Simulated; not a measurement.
# Angle-resolved view of bilayer T-NbTe2, part 2 of 4

Wanted: the bands by layer, the work function or ionisation potential, and valence spectra of bilayer T-NbTe2. The plain 1×1 cell leaves out the charge-density wave that the real sheet forms. Spin–orbit coupling is left out of the bands unless a step names it.

DFT, LDA, plane-wave PAW, default files, scalar-relativistic.

So far. Step 2 (The crystal that the slab is cut from): At this lattice the functional leaves a pressure of -5.0 GPa, which narrows the bands against the functional's own equilibrium. At the Fermi level the DOS is 2.32 states/eV a cell, and on the broadened curves Nb 4d holds 69 % of the total there.

### 3. Relaxation

System of this step: NbTe2. The cell holds 6 atoms: 4 Te and 2 Nb. Its edges and angles: a = 3.720 Å, b = 3.720 Å, c = 25.785 Å, α = 90.0°, β = 90.0°, γ = 120.0°. It derives from NbTe2. How the cell was made: sheets cut from a layered crystal; 2 sheets. Regions: L1, 1 atom (1 Te); L2, 1 atom (1 Nb); L3, 1 atom (1 Te); rest, 3 atoms (2 Te and 1 Nb). Vacuum lies along c.

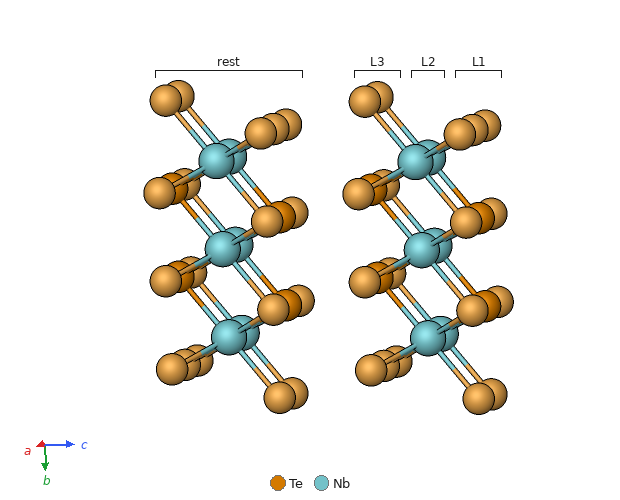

The cell of this step (tellurium orange, niobium teal). 1×2×1 cells are drawn. Some periodic images of atoms are drawn too.

Levels and vacuum steps follow bond lengths, so the atoms are relaxed first. A dispersion term is on, which sets the spacing of the sheets. Its parameters are those fitted for PBE, a rough choice beside LDA, which binds strongly by itself.

Input file input.yaml:

```yaml
crystal:
  lattice:
    - [3.720464079, 0.0, 0.0]
    - [-1.86023204, 3.222016407, 0.0]
    - [0.0, 0.0, 25.7848436703]
  atoms:
    - { symbol: Te, position: [0.333333333, 0.666666667, 0.709131454] }
    - { symbol: Nb, position: [0.0, 0.0, 0.638613725] }
    - { symbol: Te, position: [0.666666667, 0.333333333, 0.568095997] }
    - { symbol: Te, position: [0.333333333, 0.666666667, 0.431904003] }
    - { symbol: Nb, position: [0.0, 0.0, 0.361386275] }
    - { symbol: Te, position: [0.666666667, 0.333333333, 0.290868546] }
kpoints:
  mp_grid: { grid: [12, 12, 1] }
scf:
  occupations: { method: fermi_dirac, width: 0.05 }
  n_extra_bands: 8
hamiltonian:
  xc: lda
  pseudopotentials: { kind: paw }
  dispersion: d3bj
output:
  forces: true
  write_potential: true
  volumetric_format: []
relax:
  f_tol: 0.03
  max_steps: 45
```

Launch:

```sh
dft run input.yaml --threads 4 --pin off --max-ram 12288MiB --backend cpu --events-out ev --progress --plain --runs-dir out
```

Numbers of over 12 decimals in the logs are rounded to 6 here.

What it wrote:

```text
Warning: the engine holds no damping parameters fitted to this dispersion correction and functional, so the run takes those fitted to pbe (hamiltonian.dispersion, under Limitations)
[...]
Crystal: 6 atoms, lattice volume = 309.093 Å³
Basis set: ecut = 420 eV, 6039 PW (Γ)
Bands: 53, of which v1, the nominal top of the filled ones, is band 45 counted from 1 (44 counted from 0)
Symmetry: 12 space group operations
[...]
k-points: 19 of 144
[...]
SCF iter   1: F=—  HF=-36198.798397 eV  |F-HF|=—  |Δ(HF+E_count)|=         —  Δρ=4.09e-3  dr2=5.51e-2  ethr=1.77e-3  ⟨swp⟩=8.6  Hψ=3953  notcnv=0
[...]
SCF iter   6: F=-36198.788309 eV  HF=-36198.788309 eV  |F-HF|=1.22e-7  |Δ(HF+E_count)|=   1.90e-7  Δρ=8.53e-6  dr2=2.34e-7  ethr=3.88e-9  ⟨swp⟩=8.5  Hψ=7878  notcnv=0
SCF 1 converged in 6 iterations: F = -36198.788309 eV  dr2 = 2.34e-7
[...]
relax step   1: F+E_penalty+E_count = -36198.78830916 eV  Δ(F+E_penalty+E_count) = +0.000e0 eV  max|allowed force component| = 5.276e-1 eV/Å  Δτ_max = 0.0000 Å  (6 SCF iters, dr2 threshold 2.25e-5 eV, accepted)
[...]
iter 1 solved again at ethr=2.81e-4 eV; its pass at ethr=3.10e-3 eV (dr2=2.53e-1 eV) is discarded
[...]
SCF iter   5: F=-36198.836171 eV  HF=-36198.836181 eV  |F-HF|=9.47e-6  |Δ(HF+E_count)|=   5.52e-6  Δρ=6.04e-5  dr2=1.45e-5  ethr=1.93e-8  ⟨swp⟩=11.4  Hψ=9140  notcnv=0
SCF 2 converged in 5 iterations: F = -36198.836171 eV  dr2 = 1.45e-5
[...]
relax step   2: F+E_penalty+E_count = -36198.83617143 eV  Δ(F+E_penalty+E_count) = -4.786e-2 eV  max|allowed force component| = 8.129e-1 eV/Å  Δτ_max = 0.1941 Å  (5 SCF iters, dr2 threshold 1.74e-5 eV, accepted)
[...]
SCF iter   5: F=-36199.014067 eV  HF=-36199.014082 eV  |F-HF|=1.46e-5  |Δ(HF+E_count)|=   2.33e-6  Δρ=6.07e-5  dr2=1.92e-5  ethr=4.59e-8  ⟨swp⟩=11.0  Hψ=8914  notcnv=0
SCF 3 converged in 5 iterations: F = -36199.014067 eV  dr2 = 1.92e-5
relax step   3: F+E_penalty+E_count = -36199.01406733 eV  Δ(F+E_penalty+E_count) = -1.779e-1 eV  max|allowed force component| = 1.938e-1 eV/Å  Δτ_max = 0.1996 Å  (5 SCF iters, dr2 threshold 4.13e-5 eV, accepted)
[...]
relax step   4: F+E_penalty+E_count = -36199.11211198 eV  Δ(F+E_penalty+E_count) = -9.804e-2 eV  max|allowed force component| = 1.030e-1 eV/Å  Δτ_max = 0.1951 Å  (6 SCF iters, dr2 threshold 2.35e-6 eV, accepted)
[...]
relax step   5: F+E_penalty+E_count = -36199.11859430 eV  Δ(F+E_penalty+E_count) = -6.482e-3 eV  max|allowed force component| = 4.504e-2 eV/Å  Δτ_max = 0.0401 Å  (6 SCF iters, accepted)
SCF iter   1: F=—  HF=-36199.120160 eV  |F-HF|=—  |Δ(HF+E_count)|=         —  Δρ=1.06e-3  dr2=2.84e-3  ethr=5.01e-5  ⟨swp⟩=3.8  Hψ=2009  notcnv=0  defer=10
[...]
SCF iter   6: F=-36199.119265 eV  HF=-36199.119265 eV  |F-HF|=4.73e-10  |Δ(HF+E_count)|=   3.70e-8  Δρ=1.40e-6  dr2=8.69e-9  ethr=1.11e-10  ⟨swp⟩=10.6  Hψ=6916  notcnv=0
SCF 6 converged in 6 iterations: F = -36199.119265 eV  dr2 = 8.69e-9
relax step   6: F+E_penalty+E_count = -36199.11926530 eV  Δ(F+E_penalty+E_count) = -6.710e-4 eV  max|allowed force component| = 1.223e-2 eV/Å  Δτ_max = 0.0184 Å  (6 SCF iters, accepted)
NSCF: frozen V_eff on 19 k-points
the band table was solved once a step of the walk had ended and its energy, with any forces and stress, was formed, with the checks that follow a solve (4614 applications of the Hamiltonian). They found nothing against the state; the energy, forces and stress were not computed again (output.eigenvalues in the input reference)
WARN: The output density's exchange-correlation potential varies sharply where the density is thin. Do not read a vacuum level from v_tot or v_xc, or from such a field of the output density. On a cell that repeats whose density bears no net charge and no dipole along the vacuum's axis use v_es (v_loc + v_h of the components); under efield.dipole_correction with no amplitude use v_es + v_field, which holds any externa [...]
SCF converged after 6 iterations
Free energy (F): -36199.119265 eV
[...]
Internal energy: -36199.079380 eV  (E = F + TS)
E sigma→0 (E₀):  -36199.099323 eV
Entropy (-TS):   -0.039885 eV (-6.648 meV/atom)
Fermi energy:    3.564965 eV
[...]
--- Forces (eV/Å), atoms counted from 1 ---
  atom   1  Te     0.00000000     0.00000000    -0.01063334
  atom   2  Nb    -0.00000000    -0.00000000     0.01222550
  atom   3  Te     0.00000000    -0.00000000     0.00844139
  atom   4  Te     0.00000000     0.00000000    -0.00844139
  atom   5  Nb     0.00000000     0.00000000    -0.01222550
  atom   6  Te     0.00000000    -0.00000000     0.01063334
  max |Σ_I F_I| component: 3.47e-18 eV/Å
--- Band table (eV; the first three rows and the last of 19) ---
  k-point 0: bands = [... 41 lower, 3.4818, 3.4818, 3.5009, 3.5009, 4.0972, 4.0972, 4.4416, 4.4416, ... 4 higher]
  k-point 1: bands = [... 41 lower, 3.0444, 3.1280, 3.2477, 3.4279, 3.8241, 4.3995, 4.4194, 4.6733, ... 4 higher]
  k-point 2: bands = [... 41 lower, 2.6788, 2.8131, 2.8685, 3.2979, 3.6388, 4.4570, 4.6860, 4.9781, ... 4 higher]
  k-point 18: bands = [... 41 lower, 1.0147, 1.1161, 1.1161, 4.4237, 4.4237, 4.5058, 4.5182, 4.9567, ... 4 higher]
--- Relaxed structure (6 steps of the walk, 6 accepted, 0 SCFs on fresh bases) ---
  F+E_penalty+E_count = -36199.11926530 eV   max|allowed force component| = 1.223e-2 eV/Å
  atoms:
    - { symbol: Te, position: [0.333333, 0.666667, 0.688202] }
    - { symbol: Nb, position: [4.954049059472471e-18, 0, 0.619298] }
    - { symbol: Te, position: [0.666667, 0.333333, 0.551832] }
    - { symbol: Te, position: [0.333333, 0.666667, 0.448168] }
    - { symbol: Nb, position: [-4.954049059472471e-18, 0, 0.380702] }
    - { symbol: Te, position: [0.666667, 0.333333, 0.311798] }
```

Elapsed: 12 s, on 4 threads of Intel Xeon 6975P-C (Granite Rapids), shared host; peak memory 0.85 GiB; 44 s of CPU time.

Step by step:

```
step  energy less that of the first step (eV)  largest force component (eV/Å)
   1                                   0.0000                          0.5276
   2                                  -0.0479                          0.8129
   3                                  -0.2258                          0.1938
   4                                  -0.3238                          0.1030
   5                                  -0.3303                          0.0450
   6                                  -0.3310                          0.0122
```

Forces are held to the 12 operations that the run works with; a distortion that breaks them can't arise in this run.

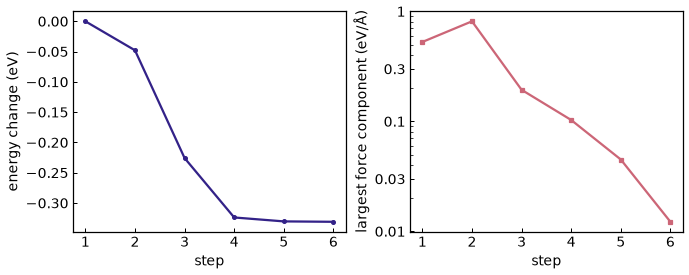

Energy and largest force along the relaxation.

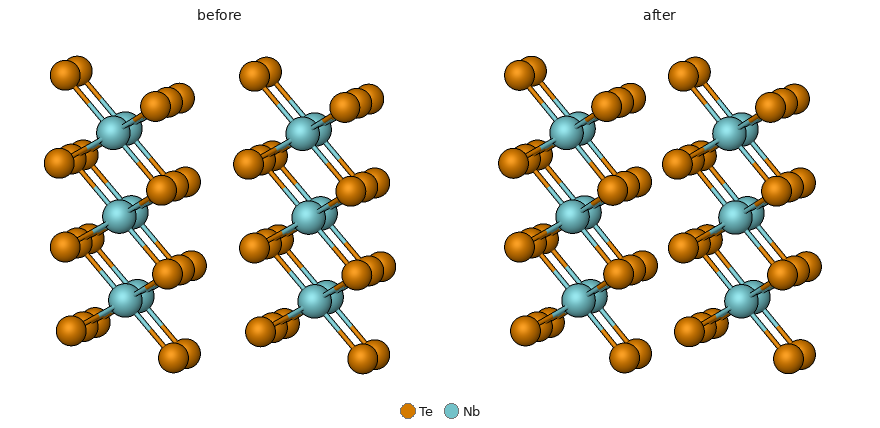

Before and after, at one scale.

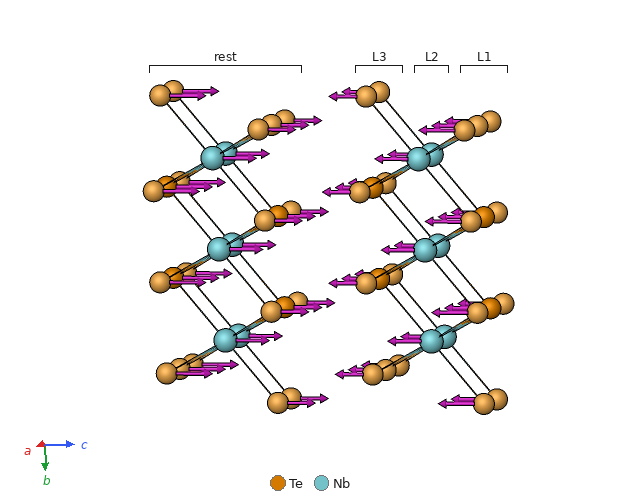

Displacements in the relaxation, exaggerated; the longest in the cell stands for 0.54 Å. 1×2×1 cells are drawn. Some periodic images of atoms are drawn too.

The atoms that moved most (Å):

```
atom     dx     dy      dz  length
 Te1  0.000  0.000  -0.540   0.540
 Te6  0.000  0.000   0.540   0.540
 Nb5  0.000  0.000   0.498   0.498
 Nb2  0.000  0.000  -0.498   0.498
 Te3  0.000  0.000  -0.419   0.419
 Te4  0.000  0.000   0.419   0.419
```

The relaxed structure:

```xyz
6
Lattice="3.7205 0.0000 0.0000 -1.8602 3.2220 0.0000 0.0000 0.0000 25.7848" Properties=species:S:1:pos:R:3
Te    0.0000    2.1480   17.7452
Nb    0.0000    0.0000   15.9685
Te    1.8602    1.0740   14.2289
Te    0.0000    2.1480   11.5559
Nb    0.0000    0.0000    9.8163
Te    1.8602    1.0740    8.0397
```

Numbers from this step:

| Item | Value |
| --- | --- |
| free energy | -36199.1193 eV |
| energy at zero smearing | -36199.0993 eV |
| smearing term TS | 0.03989 eV |
| Fermi energy | 3.565 eV |
| work function, upper face | 4.926 eV |
| work function, lower face | 4.926 eV |

Moves this large partly reflect the lattice, which isn't this functional's own: the parent crystal stands at -5.0 GPa.

### 4. Bands by layer

This is the main run. States are solved along the surface zone's path and weighed by where they lie along the normal, since photoemission sees the top layers.

Input file input.yaml:

```yaml
crystal:
  lattice:
    - [3.7204640794, 3.0e-10, 0.0]
    - [-1.86023204, 3.2220164065, 0.0]
    - [0.0, 0.0, 25.7848436703]
  atoms:
    - { symbol: Te, position: [0.3333333333, 0.6666666667, 0.6882023776] }
    - { symbol: Nb, position: [0.0, 0.0, 0.6192983146] }
    - { symbol: Te, position: [0.6666666667, 0.3333333333, 0.5518323159] }
    - { symbol: Te, position: [0.3333333333, 0.6666666667, 0.4481676841] }
    - { symbol: Nb, position: [0.0, 0.0, 0.3807016854] }
    - { symbol: Te, position: [0.6666666667, 0.3333333333, 0.3117976224] }
kpoints:
  mp_grid: { grid: [12, 12, 1] }
scf:
  occupations: { method: fermi_dirac, width: 0.05 }
  n_extra_bands: 10
hamiltonian:
  xc: lda
  pseudopotentials: { kind: paw }
output:
  forces: true
  write_potential: true
  volumetric_format: []
  efg: { contact_densities: true }
  dos:
    projected: true
    de: 0.05
    e_range: [-30, 12]
    method: { smearing: { sigma: 0.15, scheme: gaussian } }
  eigenstates:
    kpoints:
      - [0.33333333, 0.33333333, 0.0]
      - [0.31666667, 0.31666667, 0.0]
      - [0.3, 0.3, 0.0]
      - [0.28333333, 0.28333333, 0.0]
      - [0.26666667, 0.26666667, 0.0]
      - [0.25, 0.25, 0.0]
      # [... 40 more points ...]
      - [0.36666667, 0.26666667, 0.0]
      - [0.35, 0.3, 0.0]
    e_range: [-8.0, 4.0]
    unfold:
      supercell_matrix: [[1, 0, 0], [0, 1, 0], [0, 0, 1]]
      layers:
        axis: 3
        edges: [0.156668, 0.414434, 0.414534, 0.585465, 0.585565, 0.843332]
```

What it wrote:

```text
[...]
Crystal: 6 atoms, lattice volume = 309.093 Å³
Basis set: ecut = 420 eV, 6039 PW (Γ)
Bands: 55, of which v1, the nominal top of the filled ones, is band 45 counted from 1 (44 counted from 0)
Symmetry: 12 space group operations
[...]
k-points: 19 of 144
[...]
SCF iter   1: F=—  HF=-36196.284899 eV  |F-HF|=—  |Δ(HF+E_count)|=         —  Δρ=4.26e-3  dr2=5.53e-2  ethr=1.77e-3  ⟨swp⟩=9.5  Hψ=4470  notcnv=0  defer=10
[...]
SCF iter   7: F=-36196.274280 eV  HF=-36196.274280 eV  |F-HF|=4.66e-10  |Δ(HF+E_count)|=   2.55e-7  Δρ=2.14e-6  dr2=2.13e-8  ethr=1.11e-10  ⟨swp⟩=19.8  Hψ=7965  notcnv=0
SCF 1 converged in 7 iterations: F = -36196.274280 eV  dr2 = 2.13e-8
[...]
SCF converged after 7 iterations
Free energy (F): -36196.274280 eV
[...]
Internal energy: -36196.234395 eV  (E = F + TS)
E sigma→0 (E₀):  -36196.254338 eV
Entropy (-TS):   -0.039885 eV (-6.647 meV/atom)
Fermi energy:    3.564984 eV
[...]
--- Forces (eV/Å), atoms counted from 1 ---
  atom   1  Te     0.00000000     0.00000000     0.13809042
  atom   2  Nb     0.00000000    -0.00000000     0.10548727
  atom   3  Te    -0.00000000    -0.00000000     0.03939724
  atom   4  Te     0.00000000     0.00000000    -0.03939724
  atom   5  Nb     0.00000000     0.00000000    -0.10548727
  atom   6  Te    -0.00000000    -0.00000000    -0.13809042
  max |Σ_I F_I| component: 0.00e0 eV/Å
[...]
atom   1  Te V_zz =   -18.400897   η = 0.0000   by run symmetry: allowed
            electrostatic potential = -8641.844336 V   contact ρ = 1462961.689000 e/Å³
  atom   2  Nb V_zz =    -9.346616   η = 0.0000   by run symmetry: allowed
            electrostatic potential = -6128.984373 V   contact ρ = 538563.450376 e/Å³
  atom   3  Te V_zz =    -5.485106   η = 0.0000   by run symmetry: allowed
            electrostatic potential = -8641.606143 V   contact ρ = 1462960.966467 e/Å³
  atom   4  Te V_zz =    -5.485106   η = 0.0000   by run symmetry: allowed
            electrostatic potential = -8641.606143 V   contact ρ = 1462960.966467 e/Å³
  atom   5  Nb V_zz =    -9.346616   η = 0.0000   by run symmetry: allowed
            electrostatic potential = -6128.984373 V   contact ρ = 538563.450376 e/Å³
  atom   6  Te V_zz =   -18.400897   η = 0.0000   by run symmetry: allowed
            electrostatic potential = -8641.844336 V   contact ρ = 1462961.689000 e/Å³
--- Band table (eV; the first three rows and the last of 19) ---
  k-point 0: bands = [... 41 lower, 3.4818, 3.4818, 3.5010, 3.5010, 4.0972, 4.0972, 4.4416, 4.4416, ... 6 higher]
  k-point 1: bands = [... 41 lower, 3.0445, 3.1280, 3.2478, 3.4279, 3.8241, 4.3995, 4.4195, 4.6733, ... 6 higher]
  k-point 2: bands = [... 41 lower, 2.6788, 2.8131, 2.8685, 3.2979, 3.6388, 4.4570, 4.6860, 4.9781, ... 6 higher]
  k-point 18: bands = [... 41 lower, 1.0147, 1.1161, 1.1161, 4.4238, 4.4238, 4.5059, 4.5182, 4.9567, ... 6 higher]
```

Run time: 7.1 s. Hardware: 4 threads; peak memory 1 GiB; 26 s of CPU time.

This step gave:

* free energy: -36196.2743 eV
* energy at zero smearing: -36196.2543 eV
* smearing term TS: 0.03988 eV
* share of occupied states in no projected shell: 0.0097 of the occupied states in the window
* DOS at the Fermi level: 4.666 states/eV/cell

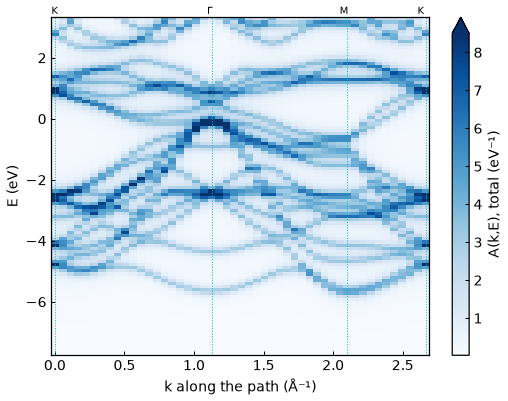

A(k,E), total over k along the path and E. Zero: Fermi level.

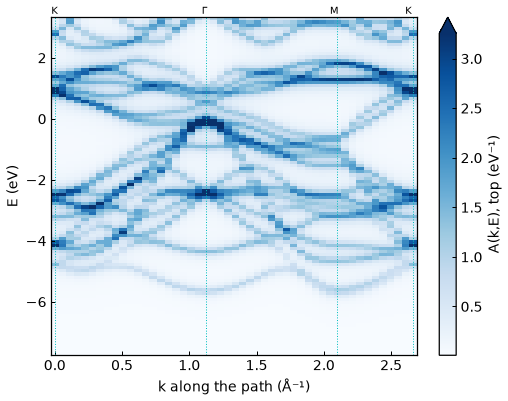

A(k,E), top over k along the path and E. Zero: Fermi level.

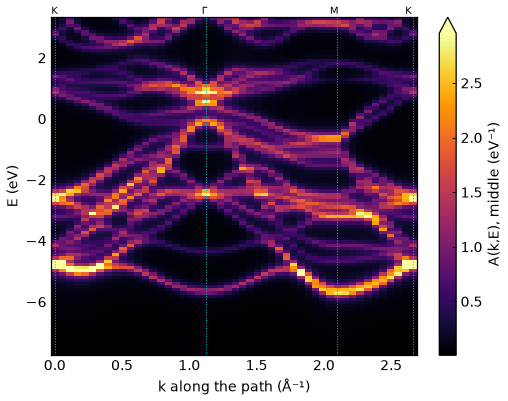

A(k,E), middle over k along the path and E. Zero: Fermi level.

Peaks of A(k,E) at the labelled points: for each region the eleven nearest the zero at most, each over 6 % of that point's highest, and the highest may be left out; weight and spread sum the levels within three half widths or 0.3 eV, so near peaks share levels. Peaks of the spectral function, the first 40 of 78 rows:

```
point  weight on  E (eV)  A (1/eV)  weight near the peak  rms spread of levels (eV)
    K      total   -4.78      9.61                     3                      0.012
    K      total   -4.12     9.783                     3                       0.01
    K      total   -3.22     3.751                     1                          0
    K      total   -2.68       8.5                     5                      0.113
    K      total   -2.48     9.153                     5                      0.113
    K      total     0.9     10.95                     4                      0.044
    K      total     1.4     6.891                     2                          0
    K      total     2.8     6.514                     2                          0
    K        top   -4.78      1.38                 0.407                      0.012
    K        top   -4.12     4.221                 1.317                      0.009
    K        top   -3.22     1.458                 0.396                          0
    K        top   -2.68     2.819                 1.704                      0.116
    K        top   -2.46     3.268                 1.704                      0.116
    K        top     0.9     4.793                 1.754                      0.044
    K        top    1.38      2.95                 0.855                          0
    K        top     2.8     2.757                 0.847                          0
    K     middle   -4.78     6.843                 2.184                      0.012
    K     middle   -4.14     1.349                 0.366                      0.006
    K     middle   -3.22     0.835                 0.207                          0
    K     middle   -2.68     2.858                  1.59                      0.103
    K     middle   -2.54     2.996                  1.59                      0.103
    K     middle    0.88     1.368                 0.489                      0.043
    K     middle     1.4     0.989                  0.29                          0
    K     middle     2.8     0.997                 0.304                          0
    Γ      total   -5.66     3.208                     1                          0
    Γ      total   -4.36     3.249                     1                          0
    Γ      total   -2.44     14.16                     5                      0.036
    Γ      total   -0.92     3.536                     1                          0
    Γ      total   -0.08     15.51                     5                      0.023
    Γ      total    0.54     7.413                     2                          0
    Γ      total    0.88     7.929                     3                      0.078
    Γ        top   -5.66     0.978                 0.304                          0
    Γ        top   -4.36     1.378                 0.426                          0
    Γ        top   -2.44     5.357                 1.894                      0.036
    Γ        top   -0.92      1.43                 0.406                          0
    Γ        top   -0.08     6.618                 2.142                      0.023
    Γ        top    0.54     2.004                 0.516                          0
    Γ        top    0.88     2.284                 0.824                      0.075
    Γ     middle   -5.66     1.249                 0.392                          0
    Γ     middle   -4.36     0.493                 0.148                          0
```

The DOS has structure finer than the step of the table below, so its rows give means over 1 eV, whole bins alone (the curve runs from -15.0 to 3.62 eV). Peaks (eV: height): total -11.0: 7.72, -2.9: 9.53, -2.4: 8.56, 1.3: 9.23; Te 5p -4.1: 3.93, -2.9: 5.65, -2.4: 4.81, -1.6: 4.13; Nb 4d -2.9: 3.38, 0.0: 3.17, 1.3: 6.70, 3.1: 2.67; Te 5s -11.0: 6.42; Nb 5s -12.2: 0.359, -11.8: 0.365, 1.6: 0.281, 3.1: 0.338.

* holds the states left over by the projection beside any projected weight of its own. Table of DOS by E, zero at the Fermi level; means over each step; values in states/eV/cell:

```
E (eV)   total   Te 5p    Nb 4d    Te 5s   Nb 5s   Nb 5p*    Te 4d
   -14  1.3e-5       0        0   8.4e-6  4.1e-6        0        0
   -13   0.419  0.0183  0.00575    0.285   0.108  0.00141   1.2e-5
   -12    2.02  0.0957   0.0919     1.52   0.306   0.0116   1.6e-4
   -11    5.49   0.135    0.518     4.61   0.188   0.0385   3.7e-4
   -10  0.0689  8.3e-4  0.00588   0.0612  4.5e-4   5.4e-4   3.6e-6
    -9       0       0        0        0       0        0        0
    -8       0       0        0        0       0        0        0
    -7       0       0        0        0       0        0        0
    -6   0.412   0.286   0.0761  0.00751  0.0394  0.00277   1.1e-4
    -5    3.36    2.42    0.627   0.0696   0.209   0.0321   9.8e-4
    -4    4.21    2.88    0.938    0.145   0.180   0.0611  0.00162
    -3    6.92    4.16     2.35    0.197  0.0949    0.115  0.00375
    -2    5.97    3.76     1.88    0.170  0.0431    0.110  0.00311
    -1    3.28    1.96     1.18   0.0583  0.0171   0.0677  0.00145
     0    3.40   0.980     2.27   0.0482  0.0263   0.0714  0.00202
     1    5.70    1.73     3.76   0.0499  0.0657   0.0977  0.00144
     2    3.41   0.825     2.33   0.0555   0.104   0.0956   9.6e-4
     3    4.69    1.84     2.07    0.172   0.153    0.459  0.00324
```

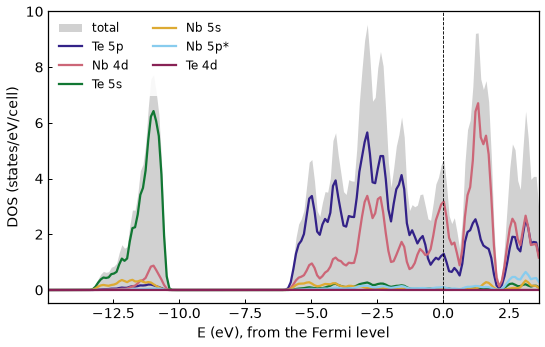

DOS, plotted against E.

[end of part 2 of 4]

[Logs are printed without paths, hosts, clocks, repeated set-up lines and the standing remarks that a program may print on its own settings, such as how far it seeks lower states.]

[Hosts, paths, dates, database ids (printed as entryN), source tags and the programs' standing remarks are cut or masked in the printed files.]

[Maps of the electrostatic potential energy from the program leave out the sawtooth potential of an applied field or a dipole correction, so their vacuum need not be flat; work functions include it.]
